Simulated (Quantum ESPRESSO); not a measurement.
# AlCl₃ monolayer: valence photoemission at three photon energies

AlCl₃ monolayer; a = 5.910 Å in the plane. Computed with PBEsol in Quantum ESPRESSO (a plane-wave cutoff of 544 eV and 6 × 6 × 1 k-points). Each shell's density of states is weighted with its atomic cross section and its angular factor (linearly polarised light, analyser at 0°) and broadened (Gaussian of 0.35 eV, Lorentzian of 0.2 eV). Atoms further below the surface count less.

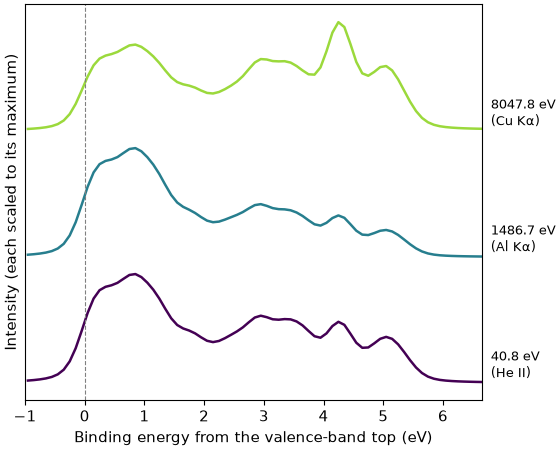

Shares of the plotted intensity:

| photon energy | Cl 3p (%) | Cl 3s (%) | Al 3s (%) | Al 3p (%) |
| --- | --- | --- | --- | --- |
| 40.8 eV (He II) | 73 | 10 | 10 | 8 |
| 1486.7 eV (Al Kα) | 87 | 9 | 3 | 0 |
| 8047.8 eV (Cu Kα) | 52 | 37 | 11 | 0 |

The strongest peak in the plot lies at 0.8 eV for 40.8 eV photons and at 4.2 eV for 8047.8 eV photons. Cl 3s gives 10 % of the plotted intensity at 40.8 eV and 37 % at 8047.8 eV. Another strong line lies outside the plot: Cl 3s at 13.1 eV.

Kohn–Sham levels stand in for ionisation energies here, which is an approximation.

Measured cost of this study's runs, whether or not they are used above (PBEsol, AlCl3, 8 atoms, k-mesh 6×6×1, cutoff 544.2 eV), all on 8 MPI ranks of Arm Neoverse V2, shared host:

| program | run | wall time |
| --- | --- | --- |
| Quantum ESPRESSO's pw.x | SCF | 47 s |
| Quantum ESPRESSO's projwfc.x | projections | 1.2 s |

Each time is that of one step. Some steps read the files of earlier runs, which need not all be listed here.

[This study's Quantum ESPRESSO runs used version 7.5.]
